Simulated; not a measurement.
## Zn4O5: geometry relaxation (part 3 of 4)

Zn4O5 (slab, 27 atoms in the cell); DFT PBE+D3(BJ), scalar-relativistic, plane waves, PAW, no spin polarisation; cutoff 420 eV, 3×3×1 k-mesh, Gaussian smearing of 0.05 eV. The structure derives from an entry of the Crystallography Open Database. The input holds or restrains some coordinates. It belongs to a series of runs on one base structure; here: 1 O3 a cell, tilted, over a hollow Zn-O-Zn site.

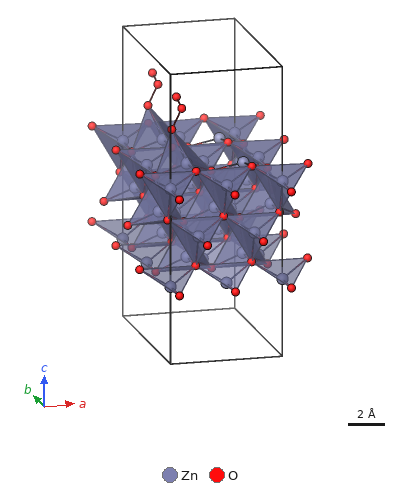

The geometry at step 6 of the log (polyhedral view of the 1 × 2 repeat of the cell, with the vacuum cut short, seen slightly off an axis; polyhedra are completed across the faces of the cell).

### Output, continued
```
--- Relaxed structure (23 steps of the walk, 23 accepted, 0 SCFs on fresh bases) ---
  F+E_penalty+E_count = -48336.34195966 eV   max|allowed force component| = 3.042e-2 eV/Å
  atoms:
    - { symbol: Zn, position: [0.5, 0.9983827815999998, 0.30831668329999995] }
    - { symbol: Zn, position: [0.0, 0.9983827815999998, 0.30831668329999995] }
    - { symbol: O, position: [0.5, 0.6195172183999998, 0.30831668329999995] }
    - { symbol: O, position: [0.0, 0.6195172183999998, 0.30831668329999995] }
    - { symbol: Zn, position: [0.75, 0.49838278159999994, 0.3445270854] }
    - { symbol: Zn, position: [0.25, 0.49838278159999994, 0.3445270854] }
    - { symbol: O, position: [0.75, 0.11951721839999999, 0.3445270854] }
    - { symbol: O, position: [0.25, 0.11951721839999999, 0.3445270854] }
    - { symbol: Zn, position: [0.75, 0.9983827815999998, 0.4169478896] }
    - { symbol: Zn, position: [0.25, 0.9983827815999998, 0.4169478896] }
    - { symbol: O, position: [0.75, 0.6195172183999998, 0.4169478896] }
    - { symbol: O, position: [0.25, 0.6195172183999998, 0.4169478896] }
    - { symbol: Zn, position: [0.0015828619601572997, 0.49795533548865206, 0.4516921338828785] }
    - { symbol: Zn, position: [0.4980050420881058, 0.498997412509634, 0.45229509998225326] }
    - { symbol: O, position: [0.00043871261512743777, 0.11897890514825302, 0.45226274793316074] }
    - { symbol: O, position: [0.4999890728675747, 0.11989469653638837, 0.4519702102923734] }
    - { symbol: Zn, position: [-0.003748402695997487, 0.9988742678571267, 0.526709083257017] }
    - { symbol: Zn, position: [0.5039498394310712, 1.0005941752446217, 0.5265758348116207] }
    - { symbol: O, position: [0.0024445557563949555, 0.6215410460071313, 0.5248963139532105] }
    - { symbol: O, position: [0.49499744699600623, 0.6209536044070628, 0.526541404353954] }
    - { symbol: Zn, position: [0.24929498152328158, 0.49588790986740977, 0.5631204236421309] }
    - { symbol: Zn, position: [0.7505549089925874, 0.4710535354382384, 0.5494723808813717] }
    - { symbol: O, position: [0.24941244548183142, 0.12752482015501176, 0.5573873891349101] }
    - { symbol: O, position: [0.750184358938964, 0.11886556125196641, 0.5600019564269884] }
    - { symbol: O, position: [0.3386027837572199, 0.9486602792933699, 0.6283375342063646] }
    - { symbol: O, position: [0.19416175668635177, 0.8362313168017844, 0.6514334940252041] }
    - { symbol: O, position: [0.1498591554085064, 0.5946319233708306, 0.6342046498798323] }
```

### Trajectory as extended XYZ (Å, eV, eV/Å), 18 of the 23 frames kept, from step=1 to step=23
```
27
Lattice="6.5095 0.0000 0.0000 0.0000 5.2564 0.0000 0.0000 0.0000 25.9473" Properties=species:S:1:pos:R:3:forces:R:3 step=1 energy=-48335.08976
Zn    3.2547    5.2479    8.0000    0.0003  -1.3308   1.1353
Zn    0.0000    5.2479    8.0000   -0.0001  -1.3309   1.1344
O     3.2547    3.2564    8.0000    0.0003   0.7099   0.1302
O     0.0000    3.2564    8.0000   -0.0002   0.7098   0.1304
Zn    4.8821    2.6197    8.9396    0.0004   0.6634  -0.8289
Zn    1.6274    2.6197    8.9396   -0.0001   0.6639  -0.8283
O     4.8821    0.6282    8.9396    0.0003   0.0661  -0.9937
O     1.6274    0.6282    8.9396   -0.0004   0.0659  -0.9926
Zn    4.8821    5.2479   10.8187   -0.0010  -0.1548   0.3421
Zn    1.6274    5.2479   10.8187    0.0016  -0.1565   0.3496
O     4.8821    3.2564   10.8187   -0.0030   0.0520   0.2115
O     1.6274    3.2564   10.8187    0.0029   0.0493   0.2110
Zn    0.0000    2.5978   11.6914    0.0010   0.0230   0.0746
Zn    3.2547    2.5978   11.6914   -0.0031   0.0048   0.0489
O     0.0000    0.6149   11.7420   -0.0059   0.0017  -0.0368
O     3.2547    0.6149   11.7420    0.0133   0.0026  -0.0534
Zn    0.0000    5.2359   13.7216    0.0441  -0.0363   0.0982
Zn    3.2547    5.2359   13.7216   -0.0554   0.0041   0.1016
O     0.0000    3.2490   13.6311   -0.0412   0.0628  -0.2142
O     3.2547    3.2490   13.6311   -0.0317  -0.0383  -0.0522
Zn    1.6274    2.4131   14.2386   -0.0070   0.0721  -0.2687
Zn    4.8821    2.4131   14.2386    0.0486   0.0122   0.1535
O     1.6274    0.5821   14.5626    0.4376  -0.6071  -0.8197
O     4.8821    0.5821   14.5626   -0.0397  -0.0532  -0.1629
O     1.3217    3.4827   17.7230   -0.0751  -1.3628  -1.1764
O     1.5090    2.4092   16.9094    1.6199   1.9203   2.3128
O     0.5425    1.8805   16.3526   -1.9130  -0.0136  -0.0079
27
Lattice="6.5095 0.0000 0.0000 0.0000 5.2564 0.0000 0.0000 0.0000 25.9473" Properties=species:S:1:pos:R:3:forces:R:3 step=2 energy=-48335.40107
Zn    3.2547    5.2479    8.0000    0.0011  -1.3263   1.1384
Zn    0.0000    5.2479    8.0000   -0.0012  -1.3262   1.1375
O     3.2547    3.2564    8.0000    0.0005   0.7090   0.1298
O     0.0000    3.2564    8.0000   -0.0001   0.7086   0.1308
Zn    4.8821    2.6197    8.9396   -0.0011   0.6610  -0.8283
Zn    1.6274    2.6197    8.9396    0.0014   0.6619  -0.8274
O     4.8821    0.6282    8.9396    0.0023   0.0673  -1.0122
O     1.6274    0.6282    8.9396   -0.0006   0.0669  -1.0061
Zn    4.8821    5.2479   10.8187    0.0163  -0.1723   0.2895
Zn    1.6274    5.2479   10.8187   -0.0022  -0.1699   0.3216
O     4.8821    3.2564   10.8187   -0.0132   0.0514   0.1964
O     1.6274    3.2564   10.8187    0.0169   0.0476   0.1981
Zn   -0.0001    2.5946   11.6862   -0.0015   0.0142   0.0706
Zn    3.2549    2.5955   11.6894   -0.0030   0.0026   0.0546
O    -0.0003    0.6137   11.7350   -0.0103  -0.0124  -0.0600
O     3.2564    0.6147   11.7318    0.0201  -0.0225  -0.0595
Zn    0.0022    5.2161   13.7035    0.0372  -0.0085   0.1281
Zn    3.2784    5.2098   13.6957    0.0000   0.0035   0.0775
O    -0.0003    3.2338   13.6209   -0.0206   0.0135  -0.1603
O     3.2557    3.2252   13.6318    0.0076  -0.0168  -0.0367
Zn    1.6237    2.3934   14.2397   -0.1033  -0.0412  -0.0293
Zn    4.8872    2.4024   14.2510    0.0433   0.0027   0.1062
O     1.6483    0.5469   14.5000    0.1056  -0.1487  -0.2972
O     4.8909    0.5665   14.5462   -0.0213  -0.0414  -0.1104
O     1.3420    3.5810   17.7629    0.2832  -1.4772  -0.8701
O     1.4738    2.4165   17.1009    0.1742   1.8507   1.6241
O     0.4661    2.0157   16.4542   -0.5407  -0.0943  -0.3080
27
Lattice="6.5095 0.0000 0.0000 0.0000 5.2564 0.0000 0.0000 0.0000 25.9473" Properties=species:S:1:pos:R:3:forces:R:3 step=4 energy=-48335.61813
Zn    3.2547    5.2479    8.0000    0.0011  -1.3236   1.1416
Zn    0.0000    5.2479    8.0000   -0.0013  -1.3228   1.1418
O     3.2547    3.2564    8.0000    0.0012   0.7095   0.1240
O     0.0000    3.2564    8.0000   -0.0008   0.7082   0.1267
Zn    4.8821    2.6197    8.9396   -0.0051   0.6610  -0.8133
Zn    1.6274    2.6197    8.9396    0.0046   0.6620  -0.8110
O     4.8821    0.6282    8.9396    0.0022   0.0681  -1.0244
O     1.6274    0.6282    8.9396    0.0001   0.0675  -1.0173
Zn    4.8821    5.2479   10.8187    0.0252  -0.1857   0.2764
Zn    1.6274    5.2479   10.8187   -0.0077  -0.1789   0.3181
O     4.8821    3.2564   10.8187   -0.0491   0.0377   0.1955
O     1.6274    3.2564   10.8187    0.0358   0.0360   0.1954
Zn   -0.0004    2.5921   11.6854    0.0062   0.0124   0.0813
Zn    3.2541    2.5960   11.6962   -0.0100   0.0043   0.0512
O    -0.0007    0.6113   11.7320   -0.0061  -0.0101  -0.0461
O     3.2572    0.6139   11.7284    0.0129  -0.0188  -0.0256
Zn   -0.0009    5.2077   13.7017    0.0237  -0.0291   0.1025
Zn    3.2814    5.2023   13.6913    0.0003   0.0004   0.0497
O    -0.0080    3.2270   13.6141   -0.0326   0.0143  -0.1646
O     3.2461    3.2171   13.6414    0.0312   0.0069  -0.0566
Zn    1.6102    2.3949   14.2681   -0.1415   0.0140   0.3179
Zn    4.8822    2.4010   14.2606    0.0552   0.0192   0.0527
O     1.6480    0.5405   14.4789    0.0375  -0.0611  -0.1592
O     4.8904    0.5630   14.5395   -0.0316  -0.0324  -0.0591
O     1.3456    3.7355   17.9422    0.3489  -1.3289  -0.3211
O     1.4049    2.5105   17.4721   -0.8116   1.6310   0.0779
O     0.5792    2.2618   16.4826    0.5042  -0.1539   0.2408
27
Lattice="6.5095 0.0000 0.0000 0.0000 5.2564 0.0000 0.0000 0.0000 25.9473" Properties=species:S:1:pos:R:3:forces:R:3 step=5 energy=-48335.71163
Zn    3.2547    5.2479    8.0000    0.0010  -1.3184   1.1476
Zn    0.0000    5.2479    8.0000   -0.0013  -1.3169   1.1485
O     3.2547    3.2564    8.0000    0.0023   0.7093   0.1159
O     0.0000    3.2564    8.0000   -0.0021   0.7069   0.1204
Zn    4.8821    2.6197    8.9396   -0.0091   0.6578  -0.7826
Zn    1.6274    2.6197    8.9396    0.0078   0.6607  -0.7778
O     4.8821    0.6282    8.9396    0.0023   0.0688  -1.0406
O     1.6274    0.6282    8.9396    0.0001   0.0680  -1.0334
Zn    4.8821    5.2479   10.8187    0.0259  -0.1769   0.2959
Zn    1.6274    5.2479   10.8187   -0.0091  -0.1682   0.3416
O     4.8821    3.2564   10.8187   -0.0812   0.0154   0.2442
O     1.6274    3.2564   10.8187    0.0508   0.0253   0.2107
Zn    0.0006    2.5947   11.6944    0.0323  -0.0138   0.0736
Zn    3.2520    2.6018   11.7133   -0.0366  -0.0168   0.0577
O    -0.0011    0.6115   11.7313   -0.0027   0.0070  -0.0216
O     3.2577    0.6155   11.7280    0.0061  -0.0030  -0.0006
Zn   -0.0020    5.2168   13.7098    0.0352   0.0262   0.0164
Zn    3.2750    5.2105   13.6956   -0.0284   0.0457  -0.0045
O    -0.0106    3.2381   13.6151   -0.0150  -0.0192  -0.0402
O     3.2295    3.2233   13.6620    0.0246  -0.0070  -0.0062
Zn    1.5921    2.4393   14.3765   -0.0745  -0.0732   0.1111
Zn    4.8796    2.4205   14.2774    0.0049   0.0121  -0.0357
O     1.6445    0.5658   14.4750   -0.0002   0.0105  -0.0545
O     4.8854    0.5773   14.5331   -0.0123  -0.0084   0.0057
O     1.3698    3.9040   17.9749    0.0218  -0.4050  -0.2267
O     1.3788    2.6891   17.5582    0.0551   0.4758   0.4046
O     0.6230    2.4048   16.5309    0.0022   0.0377  -0.2691
27
Lattice="6.5095 0.0000 0.0000 0.0000 5.2564 0.0000 0.0000 0.0000 25.9473" Properties=species:S:1:pos:R:3:forces:R:3 step=6 energy=-48335.75436
Zn    3.2547    5.2479    8.0000    0.0020  -1.3149   1.1506
Zn    0.0000    5.2479    8.0000   -0.0023  -1.3129   1.1527
O     3.2547    3.2564    8.0000    0.0010   0.7092   0.1092
O     0.0000    3.2564    8.0000   -0.0012   0.7063   0.1149
Zn    4.8821    2.6197    8.9396   -0.0113   0.6583  -0.7507
Zn    1.6274    2.6197    8.9396    0.0094   0.6602  -0.7568
O     4.8821    0.6282    8.9396    0.0010   0.0691  -1.0531
O     1.6274    0.6282    8.9396    0.0018   0.0682  -1.0435
Zn    4.8821    5.2479   10.8187    0.0290  -0.1842   0.2968
Zn    1.6274    5.2479   10.8187   -0.0099  -0.1706   0.3406
O     4.8821    3.2564   10.8187   -0.1083  -0.0031   0.2735
O     1.6274    3.2564   10.8187    0.0624   0.0313   0.1957
Zn    0.0039    2.5967   11.7021    0.0114  -0.0071   0.0372
Zn    3.2473    2.6048   11.7252   -0.0119  -0.0091   0.0221
O    -0.0007    0.6141   11.7274   -0.0111   0.0004  -0.0113
O     3.2576    0.6172   11.7267    0.0119   0.0062  -0.0072
Zn   -0.0018    5.2240   13.7075    0.0218   0.0142  -0.0010
Zn    3.2732    5.2189   13.6911   -0.0197   0.0291   0.0011
O    -0.0107    3.2454   13.6108   -0.0387  -0.0173  -0.0242
O     3.2182    3.2293   13.6693    0.0365   0.0008  -0.0085
Zn    1.5833    2.4599   14.4269    0.0082  -0.0286   0.0912
Zn    4.8763    2.4322   14.2690    0.0053   0.0132  -0.0353
O     1.6439    0.5788   14.4596   -0.0074   0.0052  -0.0529
O     4.8843    0.5880   14.5267   -0.0104  -0.0136   0.0078
O     1.4034    4.0253   17.9016    0.0469  -0.1745  -0.1504
O     1.3928    2.7977   17.5602    0.0590   0.2604   0.2543
O     0.7319    2.4869   16.4574   -0.0763   0.0019  -0.1536
27
Lattice="6.5095 0.0000 0.0000 0.0000 5.2564 0.0000 0.0000 0.0000 25.9473" Properties=species:S:1:pos:R:3:forces:R:3 step=7 energy=-48335.78243
Zn    3.2547    5.2479    8.0000    0.0036  -1.3126   1.1525
Zn    0.0000    5.2479    8.0000   -0.0039  -1.3103   1.1554
O     3.2547    3.2564    8.0000   -0.0006   0.7096   0.1040
O     0.0000    3.2564    8.0000    0.0001   0.7061   0.1103
Zn    4.8821    2.6197    8.9396   -0.0121   0.6590  -0.7276
Zn    1.6274    2.6197    8.9396    0.0100   0.6606  -0.7429
O     4.8821    0.6282    8.9396    0.0001   0.0692  -1.0646
O     1.6274    0.6282    8.9396    0.0024   0.0684  -1.0493
Zn    4.8821    5.2479   10.8187    0.0277  -0.2025   0.2815
Zn    1.6274    5.2479   10.8187   -0.0090  -0.1745   0.3364
O     4.8821    3.2564   10.8187   -0.1163  -0.0137   0.2863
O     1.6274    3.2564   10.8187    0.0651   0.0362   0.1880
Zn    0.0062    2.5965   11.7080    0.0009   0.0123   0.0089
Zn    3.2447    2.6067   11.7320   -0.0019   0.0101   0.0030
O    -0.0020    0.6149   11.7234    0.0081  -0.0049  -0.0020
O     3.2590    0.6201   11.7237   -0.0110  -0.0033  -0.0019
Zn   -0.0024    5.2280   13.7022   -0.0212  -0.0220   0.0044
Zn    3.2704    5.2263   13.6861    0.0112  -0.0087   0.0151
O    -0.0114    3.2466   13.6085    0.0116   0.0160  -0.0185
O     3.2154    3.2337   13.6730   -0.0322   0.0130  -0.0064
Zn    1.5816    2.4712   14.4655    0.0452   0.0648   0.0104
Zn    4.8752    2.4374   14.2565    0.0053  -0.0042   0.0063
O     1.6411    0.5885   14.4449   -0.0089   0.0190  -0.0188
O     4.8823    0.5929   14.5223   -0.0007  -0.0189  -0.0103
O     1.5122    4.1253   17.7762    0.0917  -0.4752  -0.0966
O     1.3748    2.8714   17.5639   -0.0828   0.6166  -0.0113
O     0.7535    2.5299   16.4307    0.0174  -0.1127   0.0875
27
Lattice="6.5095 0.0000 0.0000 0.0000 5.2564 0.0000 0.0000 0.0000 25.9473" Properties=species:S:1:pos:R:3:forces:R:3 step=9 energy=-48335.85653
Zn    3.2547    5.2479    8.0000    0.0039  -1.3103   1.1530
Zn    0.0000    5.2479    8.0000   -0.0041  -1.3079   1.1568
O     3.2547    3.2564    8.0000   -0.0020   0.7093   0.1013
O     0.0000    3.2564    8.0000    0.0007   0.7056   0.1079
Zn    4.8821    2.6197    8.9396   -0.0116   0.6582  -0.7132
Zn    1.6274    2.6197    8.9396    0.0096   0.6603  -0.7308
O     4.8821    0.6282    8.9396   -0.0019   0.0689  -1.0715
O     1.6274    0.6282    8.9396    0.0033   0.0685  -1.0529
Zn    4.8821    5.2479   10.8187    0.0195  -0.2029   0.2836
Zn    1.6274    5.2479   10.8187   -0.0044  -0.1658   0.3474
O     4.8821    3.2564   10.8187   -0.1165   0.0007   0.2738
O     1.6274    3.2564   10.8187    0.0628   0.0480   0.1904
Zn    0.0060    2.6000   11.7134    0.0199   0.0242   0.0152
Zn    3.2453    2.6114   11.7359   -0.0201   0.0175   0.0177
O    -0.0033    0.6188   11.7203    0.0219  -0.0152   0.0021
O     3.2599    0.6249   11.7232   -0.0304  -0.0133   0.0012
Zn   -0.0037    5.2426   13.6999   -0.0465  -0.0498  -0.0107
Zn    3.2671    5.2434   13.6893    0.0082  -0.0351   0.0330
O    -0.0148    3.2582   13.6102    0.0903   0.0734  -0.0361
O     3.2197    3.2497   13.6751   -0.1136   0.0398  -0.0268
Zn    1.5868    2.4988   14.4956    0.0623   0.2063   0.0028
Zn    4.8765    2.4530   14.2498   -0.0162   0.0130   0.0430
O     1.6352    0.6176   14.4345   -0.0046  -0.0297   0.0041
O     4.8809    0.6120   14.5200    0.0057  -0.0875  -0.0095
O     1.7843    4.1767   17.5075   -0.2015  -1.1004   0.2237
O     1.2710    2.9872   17.5861    0.2213   1.2888  -0.6777
O     0.7491    2.5170   16.4423    0.0466  -0.2587   0.3735
27
Lattice="6.5095 0.0000 0.0000 0.0000 5.2564 0.0000 0.0000 0.0000 25.9473" Properties=species:S:1:pos:R:3:forces:R:3 step=10 energy=-48335.91820
Zn    3.2547    5.2479    8.0000    0.0037  -1.3085   1.1534
Zn    0.0000    5.2479    8.0000   -0.0037  -1.3062   1.1569
O     3.2547    3.2564    8.0000   -0.0035   0.7089   0.1017
O     0.0000    3.2564    8.0000    0.0021   0.7053   0.1082
Zn    4.8821    2.6197    8.9396   -0.0119   0.6579  -0.7022
Zn    1.6274    2.6197    8.9396    0.0100   0.6582  -0.7310
O     4.8821    0.6282    8.9396   -0.0027   0.0684  -1.0687
O     1.6274    0.6282    8.9396    0.0030   0.0678  -1.0563
Zn    4.8821    5.2479   10.8187    0.0048  -0.1805   0.3113
Zn    1.6274    5.2479   10.8187   -0.0038  -0.1610   0.3417
O     4.8821    3.2564   10.8187   -0.1248  -0.0136   0.3089
O     1.6274    3.2564   10.8187    0.0641   0.0599   0.1623
Zn    0.0103    2.6048   11.7166   -0.0264  -0.0139   0.0104
Zn    3.2403    2.6147   11.7405    0.0301  -0.0157   0.0019
O    -0.0006    0.6193   11.7210   -0.0269   0.0175  -0.0077
O     3.2554    0.6241   11.7258    0.0313   0.0161  -0.0082
Zn   -0.0066    5.2458   13.6988    0.0594   0.0595  -0.0195
Zn    3.2636    5.2445   13.6940   -0.0481   0.0418   0.0189
O    -0.0051    3.2727   13.6092   -0.1419  -0.0999   0.0180
O     3.2060    3.2606   13.6756    0.1497  -0.0636  -0.0369
Zn    1.5904    2.5249   14.5062    0.0402   0.0232   0.1013
Zn    4.8737    2.4591   14.2569    0.0092  -0.0292  -0.0329
O     1.6341    0.6287   14.4366   -0.0760   0.0420   0.0094
O     4.8793    0.6054   14.5194    0.0073   0.1300   0.0065
O     1.9406    4.1330   17.4000   -0.4317  -0.9859   0.3428
O     1.2085    3.0747   17.5764    0.5699   1.1371  -0.8743
O     0.7454    2.5170   16.4478   -0.0836  -0.2160   0.3826
27
Lattice="6.5095 0.0000 0.0000 0.0000 5.2564 0.0000 0.0000 0.0000 25.9473" Properties=species:S:1:pos:R:3:forces:R:3 step=11 energy=-48335.96556
Zn    3.2547    5.2479    8.0000    0.0037  -1.3079   1.1537
Zn    0.0000    5.2479    8.0000   -0.0037  -1.3061   1.1566
O     3.2547    3.2564    8.0000   -0.0032   0.7079   0.1013
O     0.0000    3.2564    8.0000    0.0018   0.7052   0.1069
Zn    4.8821    2.6197    8.9396   -0.0098   0.6579  -0.7001
Zn    1.6274    2.6197    8.9396    0.0081   0.6586  -0.7275
O     4.8821    0.6282    8.9396   -0.0039   0.0686  -1.0712
O     1.6274    0.6282    8.9396    0.0032   0.0680  -1.0574
Zn    4.8821    5.2479   10.8187   -0.0162  -0.1852   0.3021
Zn    1.6274    5.2479   10.8187    0.0031  -0.1638   0.3382
O     4.8821    3.2564   10.8187   -0.1163  -0.0122   0.3065
O     1.6274    3.2564   10.8187    0.0502   0.0581   0.1668
Zn    0.0099    2.6068   11.7199   -0.0110  -0.0080  -0.0106
Zn    3.2407    2.6131   11.7397    0.0168  -0.0109  -0.0152
O    -0.0018    0.6215   11.7175   -0.0179   0.0147   0.0034
O     3.2551    0.6233   11.7259    0.0303   0.0156  -0.0095
Zn   -0.0133    5.2510   13.6924    0.0387   0.0520  -0.0105
Zn    3.2566    5.2462   13.6969   -0.0400   0.0484   0.0231
O    -0.0112    3.2760   13.6116   -0.0503  -0.0929   0.0333
O     3.2060    3.2617   13.6693    0.0776  -0.0330  -0.0336
Zn    1.5918    2.5326   14.5152    0.0361   0.0194   0.0775
Zn    4.8689    2.4631   14.2450    0.0111  -0.0377   0.0101
O     1.6241    0.6314   14.4333   -0.0451   0.0570   0.0139
O     4.8745    0.6138   14.5186    0.0026   0.0718  -0.0032
O     2.1158    4.1546   17.3060   -0.3580  -0.7704   0.2929
O     1.3434    3.1501   17.5569    0.4855   0.8777  -0.7748
O     0.8391    2.5332   16.4764   -0.0945  -0.1551   0.3277
```

Cost: the PBE+D3(BJ) relaxation behind this (27 atoms in its input) took 5.2 min of wall time on 4 threads of Intel Xeon 6975P-C (Granite Rapids), with a peak memory of 2.7 GiB. Launch command: `dft run input.yaml --threads 4 --pin off --max-ram 10240MiB --backend cpu --events-out ev --progress --plain --runs-dir out`. The host was shared, and the program was a development build.
